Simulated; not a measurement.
# ThTe (Pm-3m): lattice thermal conductivity, part 2 of 2

Aim: the lattice thermal conductivity of ThTe against temperature, and which phonons carry it.

DFT PBE, scalar-relativistic, plane waves, norm-conserving pseudopotentials (unnamed code's own file for Th).

So far. Step 3 (The given cell once more, occupations Gaussian …): The static pressure at this volume is 1.2 GPa, so this functional's own equilibrium cell is larger. Step 4 (Single point at the given cell, occupations …): The static pressure at this volume is 1.1 GPa, so this functional's own equilibrium cell is larger.

### Step 5. Stability check by linear response

Third-order constants cost many supercell runs, so a linear-response run first checks that the crystal is harmonically stable.

input.yaml reads:

```yaml
crystal:
  lattice:
    - [3.838, 0.0, 0.0]
    - [0.0, 3.838, 0.0]
    - [0.0, 0.0, 3.838]
  atoms:
    - { symbol: Th, position: [0.5, 0.5, 0.5] }
    - { symbol: Te, position: [0.0, 0.0, 0.0] }
kpoints:
  mp_grid: { grid: [12, 12, 12] }
hamiltonian:
  xc: pbe
  pseudopotentials: { kind: nc, accuracy: standard }
scf:
  occupations: { method: methfessel_paxton, width: 0.2 }
  lower_state_search: "off"
output:
  eigenvalues: true
phonons:
  method: dfpt
  qmesh: [3, 3, 3]
  temperatures: { t_max: 400, t_step: 50 }
  qpath:
    path:
      - [[0.0, 0.0, 0.0], [0.0, 0.5, 0.0], [0.5, 0.5, 0.0], [0.0, 0.0, 0.0], [0.5, 0.5, 0.5], [0.0, 0.5, 0.0]]
      - [[0.5, 0.5, 0.0], [0.5, 0.5, 0.5]]
    npoints: 10
```

Started as:

```console
$ dft run input.yaml --threads 18 --pin off --max-ram 92160MiB --backend cuda --events-out ev --progress --plain --runs-dir out --max-vram 78GiB
```

Numbers of over 12 decimals in the logs are rounded to 6 here.

Output:

```text
[...]
Crystal: 2 atoms, lattice volume = 56.535 Å³
Basis set: ecut = 1120 eV, 4801 PW (Γ), exchange–correlation on 90×90×90 points (8 copies of the dense FFT grid, shifted against one another)
Bands: 23, of which v1, the nominal top of the filled ones, is band 19 counted from 1 (18 counted from 0)
Symmetry: 48 space group operations
k-points: 84 of 1728
[...]
SCF iter   1: F=—  HF=-7575.324457 eV  |F-HF|=—  |Δ(HF+E_count)|=         —  Δρ=6.41e-2  dr2=5.48e0  ethr=3.10e-3  ⟨swp⟩=5.7  Hψ=16928  notcnv=0
automatic band count: the SCF goes on with 27 bands, as 23 were too few: they end inside the smearing window of the response
[...]
SCF iter   2: F=—  HF=-7574.166983 eV  |F-HF|=—  |Δ(HF+E_count)|=    1.16e0  S|Δr|=    0.00e0  Δρ=2.81e-2  dr2=1.11e0  ethr=3.10e-3  ⟨swp⟩=3.8  Hψ=5132  notcnv=0
[...]
SCF iter  11: F=-7573.809410 eV  HF=-7573.809410 eV  |F-HF|=1.82e-12  |Δ(HF+E_count)|=  1.82e-12  S|Δr|=    0.00e0  Δρ=3.71e-8  dr2=5.62e-13  ethr=1.00e-12  ⟨swp⟩=15.1  Hψ=20507  notcnv=0
SCF 1 converged in 11 iterations: F = -7573.809410 eV  dr2 = 5.62e-13
[...]
iter 1 solved again at ethr=1.13e-7 eV; its pass at ethr=3.10e-3 eV (dr2=4.29e-5 eV) is discarded
SCF iter   1: F=—  HF=-7573.808906 eV  |F-HF|=—  |Δ(HF+E_count)|=         —  Δρ=2.06e-6  dr2=5.67e-10  ethr=1.13e-7  ⟨swp⟩=5.6  Hψ=17537  notcnv=0
eigensolver tolerance schedule: the retry pair's looser diagonalisation over-reported the residual by 75727.82 of it (diagonalisation noise at an unbounded share of the residual, at the tolerance the schedule requests for it); recorded, not acted on — ethr = c·dr2/N_el stays at c = 1.0e-1
[...]
SCF iter   2: F=—  HF=-7573.809410 eV  |F-HF|=—  |Δ(HF+E_count)|=   5.05e-4  S|Δr|=    0.00e0  Δρ=9.61e-7  dr2=1.08e-10  ethr=1.49e-12  ⟨swp⟩=6.7  Hψ=9192  notcnv=0
[...]
SCF iter   6: F=-7573.809410 eV  HF=-7573.809410 eV  |F-HF|=1.82e-12  |Δ(HF+E_count)|=  5.46e-12  S|Δr|=    0.00e0  Δρ=2.51e-7  dr2=8.92e-12  ethr=1.00e-12  ⟨swp⟩=2.0  Hψ=3101  notcnv=0
SCF 2 converged in 6 iterations: F = -7573.809410 eV  dr2 = 8.92e-12
phonons: the bands overlap, so this run is a metal and interpolates without the dipole-dipole term. If the crystal is really an insulator or semiconductor, its LO-TO splitting is missing
[...]
NSCF: frozen V_eff on 84 k-points, pencils in batches of 32, up to order 108
[...]
NSCF: frozen V_eff on 84 k-points
[...]
DFPT response loops at q = (0, 0, 0) (fractional): preconditioner auto → Kerker (q_TF=auto, 2.554 Å⁻¹) (partly filled bands, converged f_vac=0.000); β = 1.00, the filter's whole step (`scf.mixing.beta` (0.50) is not read by the response loops under this deck's `scf.mixing.preconditioner`; to damp them name `kerker` or `kerker_dos`, under which they read `scf.mixing.beta`, and type it under 1.00, their step now; both keys bind the ground state too); Anderson in place of MSR1; while a model of the screening serves, it and β = 1 on shorter waves in the place of filter and β
[...]
SCF converged after 11 iterations
[...]
Free energy (F): -7573.809410 eV
[...]
Internal energy: -7573.810852 eV  (E = F + TS)
E sigma→0 (E₀):  -7573.809771 eV
Entropy (-TS):   0.001442 eV (0.721 meV/atom)
Fermi energy:    17.569167 eV
[...]
--- Band table (eV; the first three rows and the last of 84) ---
  k-point 0: bands = [... 15 lower, 15.4840, 15.4840, 15.5526, 15.5526, 15.5526, 18.8754, 18.8754, 18.8754, ... 4 higher]
  k-point 1: bands = [... 15 lower, 14.7784, 15.4922, 15.4922, 15.5267, 16.0097, 18.8289, 18.8649, 18.8649, ... 4 higher]
  k-point 2: bands = [... 15 lower, 13.7823, 15.3265, 15.3265, 15.6517, 16.5914, 18.6909, 18.8472, 18.8472, ... 4 higher]
  k-point 83: bands = [... 15 lower, 11.7205, 11.7205, 11.7205, 18.9774, 18.9774, 18.9774, 19.5704, 19.5704, ... 4 higher]
--- Phonons (Γ-DFPT): 2 representative perturbations + reference (Σ response iterations 6) ---
  ASR residual: 4.262e-4 → 0.000e0 eV/Å²; symmetrization residual: 4.075e-9 eV/Å²
  ASR residual per site (eV/Å²): 4.26e-4 6.82e-5
  Γ frequencies (cm⁻¹): 0.00 0.00 0.00 118.55 118.55 118.55
--- Phonons (arbitrary-q DFPT): 4 irreducible q on the 3×3×3 mesh ---
  q = [0.0000, 0.0000, 0.0000] (star 1, of the zone-centre solve; hermiticity 1.92e-9, symmetrization 6.28e-14): -0.00 -0.00 0.00 118.55 118.55 118.55
  q = [0.0000, 0.0000, 0.3333] (star 6, 4 solved perturbations in 924 linear systems a pass and spin channel, the states on 336 of 1728 k-point pairs; hermiticity 1.05e-12, symmetrization 7.44e-13): 59.59 59.59 98.27 111.14 111.14 127.05
[...]
sum rule: each row above includes the acoustic sum rule's correction from the zone centre's row sums; it moved no ω² by more than (0.71 cm⁻¹)²
  mesh force constants: q→R imaginary residual 0.00e0; ASR residual 4.262e-4 → 0.000e0 eV/Å²; symmetrization residual 3.553e-15 eV/Å²
  interpolated dispersion: 62 rows × 6 modes
  density of states and harmonic sums: on the 18×18×18 q-mesh, interpolated from the force constants of a 3×3×3 supercell (no non-analytic term)
  largest difference from the sums on the solved wave vectors: F 8.85e-3 eV, S 3.17e-5 and C_V 9.53e-6 eV/K
  zero-point energy: 0.037474 eV/cell   skipped modes (ω ≤ 0): 3   left out of the sums: 8.57e-5 of the cell's modes: C_V's classical limit lies that fraction below 3 k_B per atom; for a crystal, a wire or a layer, F and S can be off by more, and a phonons.interpolated_qmesh denser along its periods is the remedy for the sampling
```

Wall time 22 s (1 × NVIDIA GB200 with 18 threads of Arm Neoverse V2, shared host); peak memory 3.6 GiB.

This step gave:

| Quantity | Value |
| --- | --- |
| Γ frequencies | 0, 0, 0, 118.5, 118.5, 118.5 cm⁻¹ (negative: imaginary) |
| lowest frequency on the path | 0 cm⁻¹ |
| zero-point energy | 0.03747 eV/cell |
| point group | m-3m |
| highest frequency | 132.4 cm⁻¹ |
| Debye temperature from the second moment | 192 K |

No LO-TO term. Phonon branches along the path, in cm⁻¹:

```
    point  branch 1  branch 2  branch 3  branch 4  branch 5  branch 6
        Γ         0         0         0       119       119       119
        X        76        76       104       104       118       126
        M        81        81        88       102       132       132
        Γ         0         0         0       119       119       119
        R       109       109       109       127       127       127
        X        76        76       104       104       118       126
jump to M        81        81        88       102       132       132
        R       109       109       109       127       127       127
```

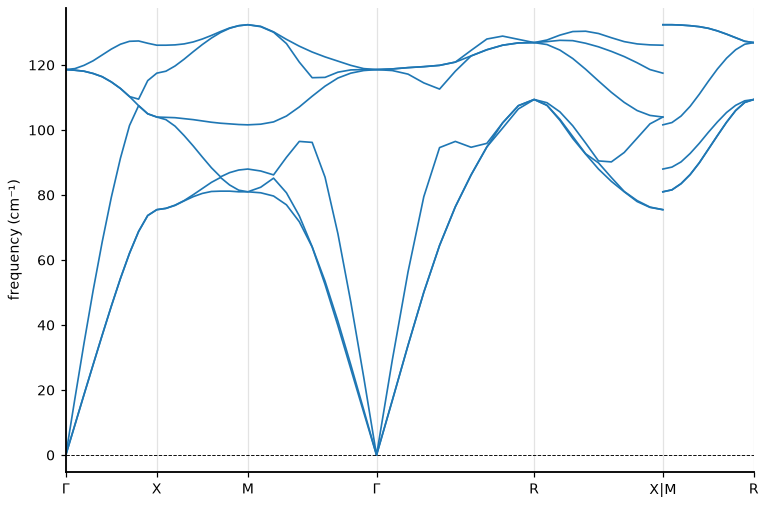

Phonon branches along the path.

The phonon density of states has structure finer than the step of the table below, so its rows give means over 10 cm⁻¹, whole bins alone (the curve runs from 1 to 133 cm⁻¹). Peaks (cm⁻¹: height): 95.0: 0.102, 117.0: 0.114, 127.0: 0.225.

Tetrahedra on 18 18 18, mean over bins of 2 cm⁻¹. Phonon density of states against wavenumber; means over each step:

```
wavenumber (cm⁻¹)  phonon density of states (1/cm⁻¹/cell)
               10                                  3.2e-4
               20                                 0.00151
               30                                 0.00355
               40                                 0.00660
               50                                  0.0113
               60                                  0.0191
               70                                  0.0368
               80                                  0.0769
               90                                  0.0902
              100                                  0.0630
              110                                  0.0754
              120                                  0.0985
```

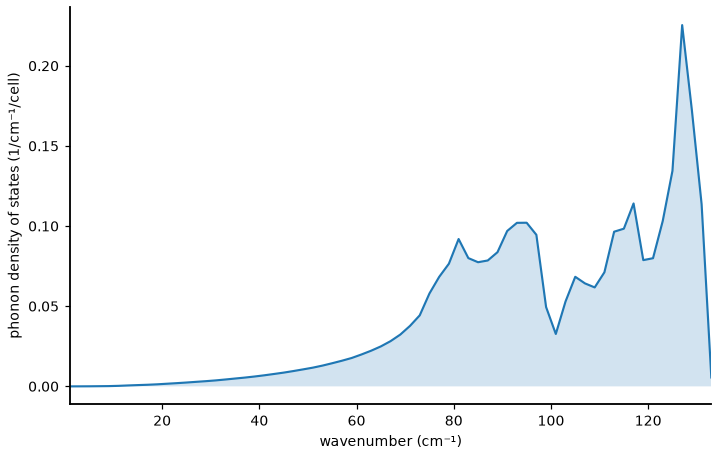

Phonon density of states against wavenumber.

Lowest modes at the softest wavevector of the mesh; phase exp(i q.(R + tau)). Modes at q = (0.000, 0.333, 0.000), with each element's share of the kinetic energy:

```
mode  frequency (cm⁻¹)  Th %  Te %
   1              59.6    78    22
   2              59.6    78    22
   3              98.3    70    30
   4             111.1    22    78
   5             111.1    22    78
   6             127.0    30    70
```

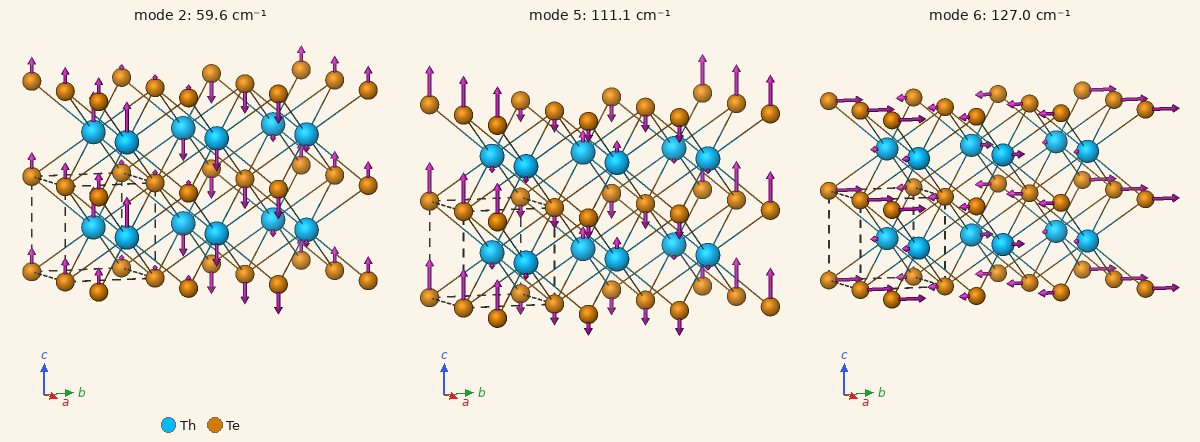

Displacement patterns of modes 2, 5 and 6 at q = (0.000, 0.333, 0.000); arrows are exaggerated. 2×3×2 cells are drawn. Some periodic images of atoms are drawn too.

Harmonic. Thermo, by row:

```
T (K)  F_vib (meV/atom)  S (J/mol-atom/K)  C_V (J/mol-atom/K)
    0             18.74                 0                   0
   50             17.74               6.6               13.05
  100             11.06             18.68               20.87
  150             -1.06             27.63               23.01
  200             -17.2             34.38               23.83
  250            -36.45             39.74               24.22
  300            -58.23             44.18               24.44
  350            -82.12             47.95               24.57
  400            -107.8             51.24               24.66
```

No mode is imaginary beyond numerical noise at the solved wavevectors.

### Step 6. Anharmonic force constants and conductivity

Pairs of atoms inside the cutoff are displaced in a supercell, the forces give the cubic constants, and these give the three-phonon rates of the Boltzmann equation.

Edit input.yaml of step 5 so:

```diff
@@ -19,4 +19,4 @@
 phonons:
-  method: dfpt
-  qmesh: [3, 3, 3]
+  method: fd
+  qmesh: [6, 6, 6]
   temperatures: { t_max: 400, t_step: 50 }
@@ -27 +27,9 @@
     npoints: 10
+  third_order: { supercell: [3, 3, 3], pair_cutoff: 3.988 }
+  lattice_thermal_conductivity:
+    qmesh: [17, 17, 17]
+    temperatures: [50.0, 100.0, 150.0, 200.0, 300.0, 400.0, 500.0, 600.0, 800.0]
+    isotope_mass_variance:
+      - { species: Te, variance: 0.0002839 }
+      - { species: Th, variance: 0.0 }
+  dielectric: false
```

Output:

```text
Engine: dft, aarch64-unknown-linux-gnu
Pseudopotentials: kind: nc
Pseudopotential: Th, nc, valence charge 22, recommended cutoff 950 eV (normal), Th.nc.paw
Pseudopotential: Te, nc, valence charge 16, recommended cutoff 1120 eV (normal), Te.nc.paw (PseudoDojo's, or run here from an input of PseudoDojo's; its table is named by hamiltonian.pseudopotentials.accuracy)
Functional definition: PBE
  parameter kappa = 0.804
  parameter beta = 0.066725
  exchange = pbe_x(kappa = kappa, mu = beta*pi^2/3)
  correlation = pbe_c(beta = beta)
concurrent solve slots: 17 of 18 are kept, ahead of what memory takes: no pass of the eigensolver takes more rounds on 17
[...]
Crystal: 12 atoms, lattice volume = 339.208 Å³
Basis set: ecut = 1120 eV, 28891 PW (Γ), FFT grids on a1, a2−a3, a2, exchange–correlation on 90×192×240 points (8 copies of the dense FFT grid, shifted against one another)
Bands: 138, of which v1, the nominal top of the filled ones, is band 114 counted from 1 (113 counted from 0)
Symmetry: 24 space group operations
k-points: 98 of 288
Non-local potential: Th, projectors of the file, l = 0: 2, l = 1: 2, l = 2: 2, l = 3: 2
Non-local potential: Te, projectors of the file, l = 0: 3, l = 1: 2, l = 2: 2, l = 3: 2
Initial density: handed on by an earlier stage of this run
Initial wavefunctions: those handed on with the density
[...]
Functional: x = pbe(κ = 0.804, μ = 0.219515), c = pbe(β = 0.066725)
SCF iter   1: F=—  HF=-45442.856461 eV  |F-HF|=—  |Δ(HF+E_count)|=         —  Δρ=4.05e-8  dr2=1.04e-12  ethr=1.00e-12  ⟨swp⟩=3.0  Hψ=35336  notcnv=0
preconditioner: auto → Kerker (q_TF=auto, 2.554 Å⁻¹)  [metal: Δε(μ)=0.080 eV  Ē_g=10.946 eV  σ=0.200 eV  W_gap=0.33  n_scr=100 (ndim 8)  ℏωp=19.8 eV  f_vac=0.000  D(μ)=6.31/eV (n_scr^D=40)]
SCF iter   2: F=-45442.856461 eV  HF=-45442.856461 eV  |F-HF|=1.46e-11  |Δ(HF+E_count)|=  7.28e-12  S|Δr|=    0.00e0  Δρ=2.20e-8  dr2=4.08e-13  ethr=1.00e-12  ⟨swp⟩=3.7  Hψ=34165  notcnv=0
SCF 1 converged in 2 iterations: F = -45442.856461 eV  dr2 = 4.08e-13
phonons: the bands overlap, so this run is a metal and interpolates without the dipole-dipole term. If the crystal is really an insulator or semiconductor, its LO-TO splitting is missing
concurrent solve slots: 17 of 18 are kept, ahead of what memory takes: no pass of the eigensolver takes more rounds on 17
[...]
Symmetry: 2 space group operations
k-points: 98 of 288 (time reversal used)
[...]
SCF 2 converged in 8 iterations: F = -45442.856443 eV  dr2 = 4.08e-12
  Residual-converged pass: ⟨swp⟩=1.3  Hψ=13988  notcnv=0  max |occ|·‖R‖ = 7.1e-9 eV (tolerance 1.0e-8 eV)  dr2=4.08e-12  max |Δocc| = 7.4e-13
concurrent solve slots: 17 of 18 are kept, ahead of what memory takes: no pass of the eigensolver takes more rounds on 17
[...]
SCF 3 converged in 8 iterations: F = -45442.856445 eV  dr2 = 3.45e-12
concurrent solve slots: 17 of 18 are kept, ahead of what memory takes: no pass of the eigensolver takes more rounds on 17
[...]
SCF 53 converged in 11 iterations: F = -204492.854075 eV  dr2 = 4.27e-10
[...]
SCF 54 converged in 9 iterations: F = -204492.850650 eV  dr2 = 9.49e-11
[...]
SCF 55 converged in 9 iterations: F = -204492.840370 eV  dr2 = 3.89e-10
concurrent solve slots: 11 of 18 are kept, ahead of what memory takes: no pass of the eigensolver takes more rounds on 11
[...]
SCF 56 converged in 9 iterations: F = -204492.847220 eV  dr2 = 4.06e-10
concurrent solve slots: 12 of 18 are kept, ahead of what memory takes: no pass of the eigensolver takes more rounds on 12
[...]
SCF 57 converged in 9 iterations: F = -204492.848470 eV  dr2 = 1.36e-10
[...]
SCF 58 converged in 9 iterations: F = -204492.848394 eV  dr2 = 2.84e-10
[...]
```

Elapsed: 18 min, on 1 × NVIDIA GB200 with 18 threads; peak memory 14 GiB.

The run was cut off at its time limit.

### Step 7. Results

```yaml
conductivity: not obtained on sound settings
```

**Reading.** No conductivity was obtained: the third-order run did not finish in the time allowed.

[Logs are printed without paths, hosts, clocks, repeated set-up lines and the standing remarks that a program may print on its own settings, such as how far it seeks lower states.]

[Hosts, paths, dates, database ids (printed as entryN), source tags and the programs' standing remarks are cut or masked in the printed files.]

[A step with changed settings may run another functional than the one named; its input shows which.]
